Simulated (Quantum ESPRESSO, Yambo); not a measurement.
Two runs on In2O3 (R-3c).

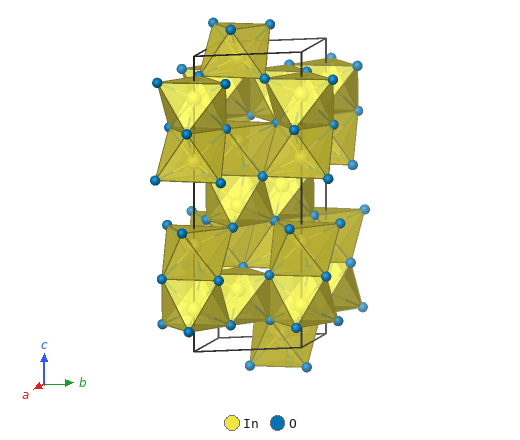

The structure (indium yellow, oxygen blue). Some periodic images of atoms are drawn too.

```xyz
10
Lattice="2.7435 1.5840 4.8367 -2.7435 1.5840 4.8367 0.0000 -3.1679 4.8367" Properties=species:S:1:pos:R:3 pbc="T T T"
In    0.0000    0.0000    5.1846
In    0.0000    0.0000    2.0704
In    0.0000    0.0000    9.3254
In    0.0000    0.0000   12.4396
O    -1.1084    1.5840    8.4642
O    -0.8176   -1.7519    8.4642
O     1.9259    0.1679    8.4642
O     1.1084   -1.5840    6.0458
O     0.8176    1.7519    6.0458
O    -1.9259   -0.1679    6.0458
```

The cell and positions come from the Crystallography Open Database and are kept as given unless a step says otherwise. This is not the form that In2O3 usually takes at ambient conditions.

The first (Yambo, G0W0 on LDA, norm-conserving files, 4×4×4 mesh, 128 bands, screening to 68 eV, Godby-Needs plasmon pole) moved the gap on the mesh from 1.21 eV to 2.63 eV.

Question: What gap does the second give (Yambo, one-shot COHSEX on LDA, norm-conserving files, 4×4×4 mesh, 128 bands, screening to 68 eV, static)?

3.19 eV, that is +0.56 eV from the first. The static limit lacks the factor Z and usually overshoots.

In the one-shot COHSEX run levels were corrected at 2 k points alone, so a gap called «on the mesh» is the least over those, and an edge elsewhere would be missed.

The many-body steps are scalar-relativistic: spin-orbit coupling is not in them.

Measured cost of this study's runs, whether or not they are used above (LDA, In2O3, 10 atoms, k-mesh 4×4×4, cutoff 80 Ry), on shared hosts:

| program | run | bands | hardware | wall time |
| --- | --- | --- | --- | --- |
| Quantum ESPRESSO's pw.x | SCF | – | 8 MPI ranks of AMD EPYC 7R43 (Zen 3) | 68 s |
| Quantum ESPRESSO's pw.x | states at fixed density | 227 | 8 MPI ranks of AMD EPYC 7R43 (Zen 3) | 65 s |

Each time is that of one step. Some steps read the files of earlier runs, which need not all be listed here.

[Paths, hosts, dates, memory and timing lines, banners, echoed tables and standing remarks are left out of the program output.]

[Logs are printed without paths, hosts, clocks, repeated set-up lines and the standing remarks that a program may print on its own settings, such as how far it seeks lower states.]

[Runs of the session that timed out or met a known fault of the program may be left out.]

[Hosts, paths, dates, database ids (printed as entryN), source tags and the programs' standing remarks are cut or masked in the printed files.]

[This study's Quantum ESPRESSO runs used version 7.5.]
